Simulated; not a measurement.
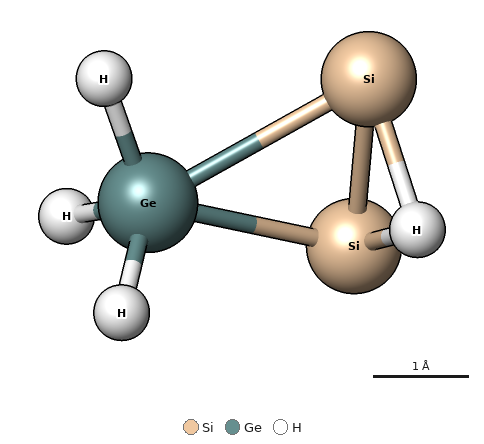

Fig. 1: The structure as given in the input (ball-and-stick view, seen at an oblique angle). Sticks mark near contacts. Bond lengths as drawn: Ge–H 1.53 to 1.55 Å, Ge–Si 2.55 to 2.67 Å, H–Si 1.68 Å and Si–Si 2.21 Å.

**Single-point calculation of GeSi$_{2}$H$_{4}$**

GeSi$_{2}$H$_{4}$, computed with RKS wB97M-V/def2-TZVPP.

The geometry is a minimum found at another level. The geometry comes from this level: PBE0-D4/def2-TZVP.

**The input**
```yaml
crystal:
  periodic: [false, false, false]
  atoms:
    - {symbol: Si, position_ang: [-1.511147, -1.002283, 0.699013]}
    - {symbol: Si, position_ang: [0.054711, -1.746088, -0.671696]}
    - {symbol: Ge, position_ang: [0.528620, 0.620247, 0.141206]}
    - {symbol: H, position_ang: [-1.469439, -1.104306, -0.974546]}
    - {symbol: H, position_ang: [0.449745, 1.586724, -1.047797]}
    - {symbol: H, position_ang: [-0.047538, 1.349355, 1.377226]}
    - {symbol: H, position_ang: [1.995049, 0.296351, 0.476594]}
basis:
  gaussian: {orbitals: def2-TZVPP}
hamiltonian: {xc: {name: wB97M-V}}
```

Run as:
```bash
dft run in.yaml --threads 2 --pin off --events-out ev --progress --plain --max-ram 4352MiB
```

**Output**
```
Functional definition: wB97M-V
  name "wB97M-V"
  cite "Mardirossian & Head-Gordon, J. Chem. Phys. 144, 214110 (2016) doi:10.1063/1.4952647"
  cite "Becke, J. Chem. Phys. 107, 8554 (1997) doi:10.1063/1.475007"
  cite "Vydrov & Van Voorhis, J. Chem. Phys. 133, 244103 (2010) doi:10.1063/1.3521275"
  # Of w^i u^j: cxij and so on, Table III.
  parameter omega = 0.3/bohr
  parameter cx = 0.15
  parameter cx01 = 1.007
  parameter cx10 = 0.259
  parameter css00 = 0.443
  parameter css04 = -1.437
  parameter css10 = -4.535
  parameter css20 = -3.390
  parameter css43 = 4.278
  parameter cos00 = 1.000
  parameter cos10 = 1.358
  parameter cos20 = 2.924
  parameter cos21 = -8.812
  parameter cos60 = -1.390
  parameter cos61 = 9.142
  parameter b = 6.0
  parameter c = 0.01
  gx(w, u) = 1 - cx + cx01*u + cx10*w
  gss(w, u) = css00 + css04*u^4 + css10*w + css20*w^2 + css43*w^4*u^3
  gos(w, u) = cos00 + cos10*w + (cos20 + cos21*u)*w^2 + (cos60 + cos61*u)*w^6
  exchange = spin_sum(e_x_unif_sr(omega)*gx(b97_w, b97_u_x)) + cx*exact_x_sr(omega) + exact_x_lr(omega)
  correlation = spin_sum(e_c_pw_mod_same_spin*gss(b97_w, b97_u_same))
      + integral(e_c_pw_mod_opposite_spin*gos(b97_w_opposite, b97_u_opposite)) + vv10(b, c)
1204 factors; their error is unknown
248 factors; integrals over basis functions are off by at most 9.0e-6 eV
mean field evaluation 1: about -72331.4492 eV, gradient 1.8e1 eV
mean field evaluation 2: about -72331.8369 eV, gradient 1.6e1 eV
mean field evaluation 4: about -72332.0502 eV, gradient 7.3e-1 eV
mean field evaluation 8: about -72332.2202 eV, gradient 1.4e-1 eV
mean field evaluation 16: about -72332.2202 eV, gradient 7.8e-5 eV
mean field -72332.22020384 eV, -2658.1600639512 hartree, gradient 7.8e-5 eV, S^2 0.000000; 0 other end points of the search recorded, 0 dependent functions left out
reference -72332.22024901 eV, -2658.1600656114 hartree; 32, 32 occupied and 156, 156 virtual orbitals, 1204 factors
Total energy: -72332.22024901 eV, -2658.1600656114 hartree
```

**Results in brief**

| quantity | value |
| --- | --- |
| outcome | converged |
| total energy | −72332.2202 eV |
| SCF solution under orbital rotations | stable |
| hardware | 2 threads of Arm Neoverse V2, 95 GiB of memory available, shared host |
| wall time | 13 s (CPU time 24 s) |
| peak memory | 0.52 GiB |
